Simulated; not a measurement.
**Th2N3 (P-3m1) as a conductor: channels at the Fermi level**

Aim: how many channels does Th2N3 (P-3m1) offer at the Fermi level, and how does that depend on direction?

Method: plane-wave DFT, LDA, PAW files; ballistic transport by layer matching (Landauer), zero bias.

## 1. Starting point

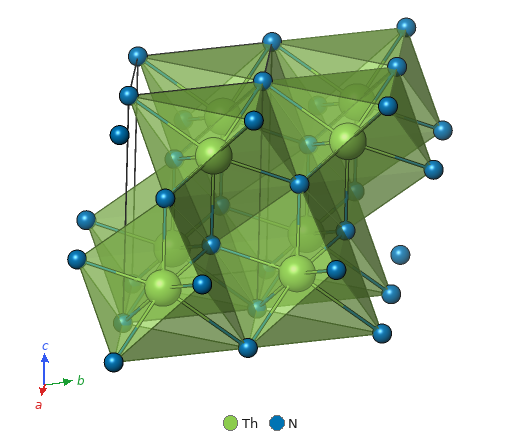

The starting structure, seen slightly off an axis (thorium green, nitrogen blue). 2×2×1 cells are drawn. Bonds to atoms that aren't drawn are left out. Some periodic images of atoms are drawn too.

As a file:

```cif
data_structure
_symmetry_space_group_name_H-M 'P-3m1'
_symmetry_Int_Tables_number 164
_cell_length_a 3.9135
_cell_length_b 3.9135
_cell_length_c 6.1532
_cell_angle_alpha 90.000
_cell_angle_beta 90.000
_cell_angle_gamma 120.000
_cell_volume 81.61
loop_
_atom_site_label
_atom_site_type_symbol
_atom_site_symmetry_multiplicity
_atom_site_Wyckoff_symbol
_atom_site_fract_x
_atom_site_fract_y
_atom_site_fract_z
_atom_site_occupancy
Th1 Th 2 d 0.33333 0.66667 0.75128 1
N1 N 1 a 0.00000 0.00000 0.00000 1
N2 N 2 d 0.33333 0.66667 0.35827 1
```

## 2. The bulk crystal

A single point of the primitive cell comes first: the pressure and the density of states show where the cell and the Fermi level stand.

Contents of input.yaml:

```yaml
crystal:
  lattice:
    - [3.9134622127, 0.0, 0.0]
    - [-1.9567311064, 3.389157693, 0.0]
    - [0.0, 0.0, 6.15322]
  atoms:
    - { symbol: Th, position: [0.3333333333, 0.6666666667, 0.751283] }
    - { symbol: Th, position: [0.6666666667, 0.3333333333, 0.248717] }
    - { symbol: "N", position: [0.0, 0.0, 0.0] }
    - { symbol: "N", position: [0.3333333333, 0.6666666667, 0.358268] }
    - { symbol: "N", position: [0.6666666667, 0.3333333333, 0.641732] }
hamiltonian:
  xc: lda
scf:
  occupations: { method: fermi_dirac, width: 0.05 }
kpoints:
  mp_grid: { grid: [12, 12, 7] }
output:
  dos: { projected: false, e_range: [-8, 6], de: 0.05 }
  forces: true
  stress: true
```

Run with:

```bash
$ dft run input.yaml --threads 4 --pin off --max-ram 8192MiB --backend cpu --events-out ev --progress --plain --runs-dir out
```

Numbers of over 12 decimals in the logs are rounded to 6 here.

Output:

```text
Engine: dft, x86_64-unknown-linux-gnu
Pseudopotentials: kind: paw
Pseudopotential: Th, paw, valence charge 12, recommended cutoff 420 eV (normal), Th.paw
Pseudopotential: N, paw, valence charge 5, recommended cutoff 420 eV (normal), N.paw
Functional definition: SPW92
  exchange = slater_x
  correlation = pw_c
Crystal: 5 atoms, lattice volume = 81.612 Å³
Basis set: ecut = 420 eV, 1617 PW (Γ)
Bands: 25, of which v1, the nominal top of the filled ones, is band 20 counted from 1 (19 counted from 0)
Symmetry: 12 space group operations
Space group: P-3m1 (ITA 164), of the structure as read, at distance tolerance 4.3e-5 Å
k-points: 112 of 1008
Non-local potential: Th, projectors of the file, l = 0: 3, l = 1: 2, l = 2: 2, l = 3: 3
Non-local potential: N, projectors of the file, l = 0: 2, l = 1: 2, l = 2: 1
PAW form: soft (Blöchl's): semilocal exchange-correlation on the pseudo side does not see the compensation charge
PAW frozen core: Th, regenerated for the run's functional, and the local potential with it (the file was generated under x = pbe(κ = 0.804, μ = 0.219515), c = pbe(β = 0.066725))
PAW frozen core: N, regenerated for the run's functional, and the local potential with it (the file was generated under x = pbe(κ = 0.804, μ = 0.219515), c = pbe(β = 0.066725))
PAW one-centre angular grid: Th, 590 points (default); XC on 64 Gauss nodes
PAW one-centre angular grid: N, 110 points (default); XC on 64 Gauss nodes
Initial density: superposition of atomic densities (neutral atoms: chi_scale 0, normalization atom), corrected by the library's trained network
Initial wavefunctions: pseudopotential atomic-orbital guess
Functional: x = slater, c = lda
SCF iter   1: F=—  HF=-26873.652535 eV  |F-HF|=—  |Δ(HF+E_count)|=         —  Δρ=1.63e-2  dr2=2.52e-1  ethr=1.77e-3  ⟨swp⟩=5.1  Hψ=12739  notcnv=0
preconditioner: auto → Kerker (q_TF=auto, 2.412 Å⁻¹)  [metal: Δε(μ)=0.002 eV  Ē_g=11.378 eV  σ=0.050 eV  W_gap=0.01  n_scr=22 (ndim 8)  ℏωp=24.3 eV  f_vac=0.002  D(μ)=3.60/eV (n_scr^D=34)]
SCF iter   2: F=—  HF=-26873.599214 eV  |F-HF|=—  |Δ(HF+E_count)|=   5.33e-2  Δρ=5.34e-3  dr2=1.66e-2  ethr=6.47e-4  ⟨swp⟩=3.0  Hψ=5525  notcnv=0  defer=112
SCF iter   3: F=—  HF=-26873.595332 eV  |F-HF|=—  |Δ(HF+E_count)|=   3.88e-3  Δρ=2.31e-3  dr2=3.98e-3  ethr=4.27e-5  ⟨swp⟩=2.9  Hψ=4161  notcnv=0  defer=112
SCF iter   4: F=—  HF=-26873.594305 eV  |F-HF|=—  |Δ(HF+E_count)|=   1.03e-3  Δρ=4.54e-4  dr2=3.03e-4  ethr=1.02e-5  ⟨swp⟩=2.7  Hψ=4341  notcnv=0  defer=112
SCF iter   5: F=—  HF=-26873.594247 eV  |F-HF|=—  |Δ(HF+E_count)|=   5.83e-5  Δρ=1.48e-4  dr2=5.51e-5  ethr=7.76e-7  ⟨swp⟩=2.0  Hψ=4418  notcnv=0  defer=112
SCF iter   6: F=—  HF=-26873.594239 eV  |F-HF|=—  |Δ(HF+E_count)|=   7.68e-6  Δρ=5.12e-5  dr2=4.80e-6  ethr=1.41e-7  ⟨swp⟩=2.0  Hψ=4331  notcnv=0  defer=112
SCF iter   7: F=—  HF=-26873.594239 eV  |F-HF|=—  |Δ(HF+E_count)|=   4.28e-7  Δρ=1.11e-5  dr2=2.55e-7  ethr=1.23e-8  ⟨swp⟩=2.9  Hψ=4906  notcnv=0  defer=112
SCF iter   8: F=-26873.594239 eV  HF=-26873.594239 eV  |F-HF|=3.14e-9  |Δ(HF+E_count)|=   1.54e-8  Δρ=2.76e-6  dr2=9.31e-9  ethr=2.56e-10  ⟨swp⟩=12.1  Hψ=13386  notcnv=0
SCF 1 converged in 8 iterations: F = -26873.594239 eV  dr2 = 9.31e-9
  greatest PAW one-centre occupation: 0.981 electrons in one spin orbital (limit 2), on the Th atom at site 1 (counted from 0), in its partial waves of l = 0
SCF converged after 8 iterations
Free energy (F): -26873.594239 eV
Harris-Foulkes:  -26873.594239 eV  (|F-HF|=3.14e-9)
Internal energy: -26873.561295 eV  (E = F + TS)
E sigma→0 (E₀):  -26873.577767 eV
Entropy (-TS):   -0.032943 eV (-6.589 meV/atom)
Fermi energy:    12.691197 eV
--- Per-component energies (eV) ---
  E_band       = 63.731450
  E_kinetic    = 840.768224
  E_local      = -1143.577033  (includes V_loc(G=0)·N_el)
  E_nonlocal   = 465.395338
  E_hartree    = 322.308510
  E_xc         = -952.088171
  E_vxc        = -586.977303  (∫ρ·V_xc dr)
  E_paw        = -23733.101470  (= ΣΔE_a)
  E_vpaw       = -156.494856  (= ΣTr[D̂ρ^β])
  E_aug_tail   = 0.000259  (compensation charges beyond the density's cutoff)
  E_ewald      = -2673.988843
  E_core_change = 0.721890  (= ΣΔE_core)
  E_smearing   = -0.032943  (= −TS)
  E_closure    = 0.000000  (closes the sum)
  Σ components = -26873.594239   (vs F -26873.594239, Δ=0.00e0)
--- Forces (eV/Å), atoms counted from 1 ---
  atom   1  Th     0.00000000    -0.00000000    -0.22500203
  atom   2  Th    -0.00000000     0.00000000     0.22500203
  atom   3  N     -0.00000000     0.00000000     0.00000000
  atom   4  N     -0.00000000     0.00000000     0.03919519
  atom   5  N      0.00000000    -0.00000000    -0.03919519
  max |Σ_I F_I| component: 7.86e-17 eV/Å
--- Stress (GPa, compression-positive) ---
       -8.141437       0.000000      -0.000000
        0.000000      -8.141437       0.000000
       -0.000000       0.000000      -8.045507
  P = ⅓ Tr σ = -8.1095 GPa (-81.095 kbar)
--- Band table (eV; the first three rows and the last of 112) ---
  k-point 0: bands = [... 16 lower, 10.3777, 12.1243, 12.1243, 12.6808, 15.3821, 15.8220, 15.8220, 16.9847, ... 1 higher]
  k-point 1: bands = [... 16 lower, 10.7225, 12.1499, 12.1499, 12.5255, 15.4298, 15.8670, 15.8670, 16.9982, ... 1 higher]
  k-point 2: bands = [... 16 lower, 11.0581, 12.1413, 12.2154, 12.2154, 15.5891, 15.9669, 15.9669, 16.8839, ... 1 higher]
  k-point 111: bands = [... 16 lower, 11.9904, 12.4871, 12.4871, 12.9009, 15.7285, 16.4034, 16.4916, 16.4916, ... 1 higher]
```

The job ended after 8.5 s (4 threads of Intel Xeon Platinum 8488C (Sapphire Rapids), shared host; peak memory 0.63 GiB).

This run has no spin polarisation although its electron count is odd.

This step gave:

- free energy: -26873.5942 eV
- energy at zero smearing: -26873.5778 eV
- Fermi energy: 12.69 eV
- pressure: -8.109 GPa

The density of states has structure finer than the step of the table below, so its rows give means over 0.5 eV, whole bins alone (the curve runs from -8 to 3.4 eV). Peaks (eV: height): -3.15: 5.77, -2.40: 7.70, -1.65: 5.43, -0.55: 8.30, -0.15: 7.15, 2.80: 3.98.

Cut short of the highest computed levels, where the bands run out. Table of density of states by energy, zero at the Fermi level; means over each step:

| energy (eV) | density of states (states/eV a cell) |
| --- | --- |
| -4.5 | 0 |
| -4.0 | 0.263 |
| -3.5 | 1.18 |
| -3.0 | 3.33 |
| -2.5 | 6.11 |
| -2.0 | 5.14 |
| -1.5 | 4.38 |
| -1.0 | 4.45 |
| -0.5 | 6.53 |
| 0.0 | 4.34 |
| 0.5 | 0.271 |
| 1.0 | 0 |
| 1.5 | 0 |
| 2.0 | 0 |
| 2.5 | 1.05 |
| 3.0 | 3.01 |

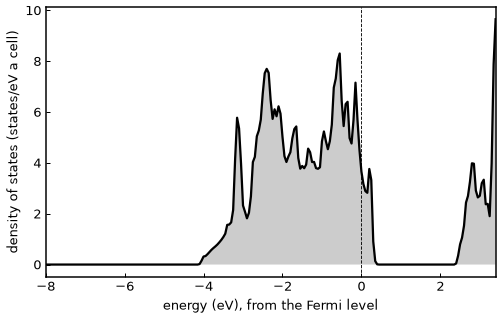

Density of states, plotted against energy.

The pressure of -8.1 GPa shows that this functional would shrink the cell, by an amount that the stiffness sets; the lattice is kept as given.

## 3. Current along the normal of (001)

System of this step: Th2N3. The structure is trigonal, space group P-3m1 (No. 164). The conventional cell has a = 3.913 Å, b = 3.913 Å, c = 6.153 Å, α = 90.00°, β = 90.00°, γ = 120.00°. Nearest to N lie 6 Th at 2.73 Å. Nearest to Th lie 7 N at 2.36 to 2.73 Å. Nearest to N lie 4 Th at 2.36 to 2.42 Å. built on the (0 0 1) plane. Farther neighbours and most contacts between anions are not listed.

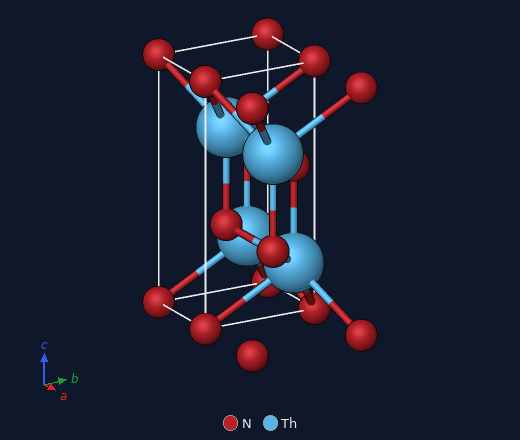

The cell of this step (nitrogen red, thorium blue). Bonds to atoms that aren't drawn are left out. 2×1×1 cells are drawn. Some periodic images of atoms are drawn too.

Contents of input.yaml:

```yaml
crystal:
  lattice:
    - [3.9134622127, 0.0, 0.0]
    - [-1.9567311064, 3.389157693, 0.0]
    - [0.0, 0.0, 6.15322]
  atoms:
    - { symbol: "N", position: [0.0, 0.0, 0.0] }
    - { symbol: Th, position: [0.3333333333, 0.6666666667, 0.248717] }
    - { symbol: "N", position: [0.6666666667, 0.3333333333, 0.358268] }
    - { symbol: "N", position: [0.3333333333, 0.6666666667, 0.641732] }
    - { symbol: Th, position: [0.6666666667, 0.3333333333, 0.751283] }
hamiltonian:
  xc: lda
scf:
  occupations: { method: fermi_dirac, width: 0.05 }
kpoints:
  mp_grid: { grid: [12, 12, 7] }
output:
  transmission:
    leads: [[0, 0]]
    kmesh: [22, 22]
    e_range: [-0.27, 0.27]
    de: 0.036
```

Output:

```text
[...]
Crystal: 5 atoms, lattice volume = 81.612 Å³
Basis set: ecut = 420 eV, 1617 PW (Γ)
Bands: 25, of which v1, the nominal top of the filled ones, is band 20 counted from 1 (19 counted from 0)
Symmetry: 12 space group operations
[...]
k-points: 112 of 1008
[...]
SCF iter   1: F=—  HF=-26873.652504 eV  |F-HF|=—  |Δ(HF+E_count)|=         —  Δρ=1.63e-2  dr2=2.52e-1  ethr=1.77e-3  ⟨swp⟩=5.1  Hψ=12741  notcnv=0
[...]
SCF iter   8: F=-26873.594239 eV  HF=-26873.594239 eV  |F-HF|=3.41e-9  |Δ(HF+E_count)|=   1.58e-8  Δρ=2.76e-6  dr2=9.67e-9  ethr=2.56e-10  ⟨swp⟩=9.9  Hψ=8933  notcnv=0
SCF 1 converged in 8 iterations: F = -26873.594239 eV  dr2 = 9.67e-9
[...]
transmission: 72 of 624 steps passed
transmission: 132 of 624 steps passed
[...]
transmission: 624 of 624 steps passed
SCF converged after 8 iterations
Free energy (F): -26873.594239 eV
[...]
Internal energy: -26873.561295 eV  (E = F + TS)
E sigma→0 (E₀):  -26873.577767 eV
Entropy (-TS):   -0.032943 eV (-6.589 meV/atom)
Fermi energy:    12.691197 eV
[...]
--- Band table (eV; the first three rows and the last of 112) ---
  k-point 0: bands = [... 16 lower, 10.3777, 12.1243, 12.1243, 12.6808, 15.3821, 15.8220, 15.8220, 16.9847, ... 1 higher]
  k-point 1: bands = [... 16 lower, 10.7225, 12.1499, 12.1499, 12.5255, 15.4298, 15.8670, 15.8670, 16.9982, ... 1 higher]
  k-point 2: bands = [... 16 lower, 11.0581, 12.1413, 12.2154, 12.2154, 15.5891, 15.9669, 15.9669, 16.8839, ... 1 higher]
  k-point 111: bands = [... 16 lower, 11.9904, 12.4871, 12.4871, 12.9009, 15.7285, 16.4034, 16.4916, 16.4916, ... 1 higher]
--- Transmission ---
  basis      : 121 plane waves across, 12 finite elements along
  points     : 52, standing for a mesh of 22 x 22
  filling    : by the input's occupations and mesh, since the crystals that have channels conduct as metals do. If one of these is a semiconductor, that mesh has misplaced its level
  energies   : 16 from -0.270000 to 0.270000 eV about the Fermi level, 0.036000 eV apart; the leads are filled to 0.000000 eV, and channels, transmission and decay are at 0.018000 eV
  crystal 0  : N3Th2, at the sites [0, 0], period 6.1532 Å: whole cells are its period
    offset         : up to 0.0000 Å between an atom of the period and one for which it stands
    filled         : 7.6 meV over the level at which it is neutral
    channels       : 7.376033e-1 a spin
    conductance    : 4.6425e14 S/m² at 300 K; may be off by some 0.0 % by where its bands' edges are placed, 5.0 % from the k-mesh, 1.5 % from the distance to neutral
    slowest decay  : 0.0241 /Å at (0.3636, 0.2273)
```

The job ended after 1.8 min (4 threads; peak memory 0.63 GiB; 3.9 min of CPU time).

This step gave:

| Item | Value |
| --- | --- |
| cell area | 13.26 Å² |
| ballistic conductance of the lead | 4.64e14 S/m² |
| estimated errors of the lead's conductance | 0, 5, 1.5 % (band edges, k-mesh, distance from neutral) |
| lead conductance per cell | 0.7947 G₀ |

Per spin. Table of open channels, zone mean, lead by energy, zero at the Fermi level:

| energy (eV) | open channels, zone mean, lead |
| --- | --- |
| -0.270 | 0.975 |
| -0.234 | 0.926 |
| -0.198 | 1.02 |
| -0.162 | 1.14 |
| -0.126 | 1.05 |
| -0.090 | 0.926 |
| -0.054 | 0.888 |
| -0.018 | 0.814 |
| 0.018 | 0.738 |
| 0.054 | 0.725 |
| 0.090 | 0.638 |
| 0.126 | 0.576 |
| 0.162 | 0.539 |
| 0.198 | 0.477 |
| 0.234 | 0.428 |
| 0.270 | 0.217 |

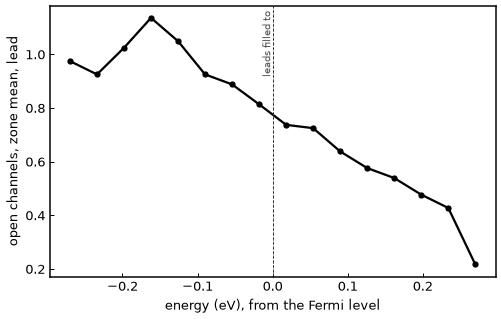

Open channels, zone mean, lead, plotted against energy.

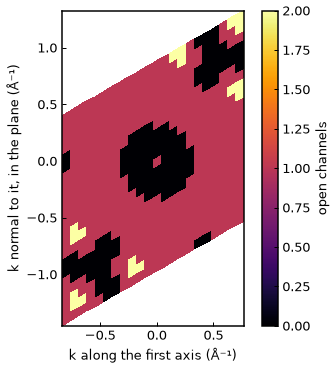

Open channels over k1 and k2. At -0.0180 eV from the Fermi level (the log's summary may quote the solved energy on the other side of it).

K parallel (0, 0); listed up to 1.5 Å⁻¹. Im kz of the slowest decaying states against energy, zero at the Fermi level:

| energy (eV) | decay 1 (Å⁻¹) | decay 2 (Å⁻¹) | decay 3 (Å⁻¹) | decay 4 (Å⁻¹) |
| --- | --- | --- | --- | --- |
| -0.270 | 0.238 | 0.453 | 0.547 | - |
| -0.234 | 0.260 | 0.452 | 0.551 | - |
| -0.198 | 0.279 | 0.451 | 0.554 | - |
| -0.162 | 0.295 | 0.450 | 0.557 | - |
| -0.126 | 0.309 | 0.449 | 0.560 | - |
| -0.090 | 0.321 | 0.448 | 0.562 | - |
| -0.054 | 0.333 | 0.447 | 0.564 | - |
| -0.018 | 0.343 | 0.445 | 0.566 | - |
| 0.018 | 0.0617 | 0.352 | 0.444 | 0.568 |
| 0.054 | 0.0914 | 0.361 | 0.443 | 0.570 |
| 0.090 | 0.113 | 0.369 | 0.442 | 0.571 |
| 0.126 | 0.131 | 0.376 | 0.440 | 0.573 |
| 0.162 | 0.146 | 0.383 | 0.439 | 0.574 |
| 0.198 | 0.160 | 0.389 | 0.437 | 0.575 |
| 0.234 | 0.172 | 0.395 | 0.435 | 0.575 |
| 0.270 | 0.184 | 0.401 | 0.434 | 0.576 |

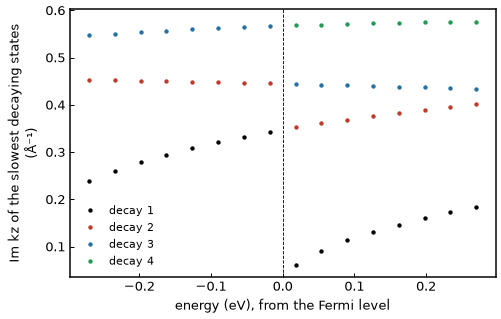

Im kz of the slowest decaying states against energy.

The program's largest error estimate for it is 5 %, from the k-mesh.

By hand: G/A = G0 N/A = 7.748×10⁻⁵ S × 0.7947 / 13.26×10⁻²⁰ m² = 0.464×10¹⁵ S/m², with N the thermal mean of the channels per spin.

[end of part 1 of 2]

[Logs are printed without paths, hosts, clocks, repeated set-up lines and the standing remarks that a program may print on its own settings, such as how far it seeks lower states.]

[Hosts, paths, dates, database ids (printed as entryN), source tags and the programs' standing remarks are cut or masked in the printed files.]
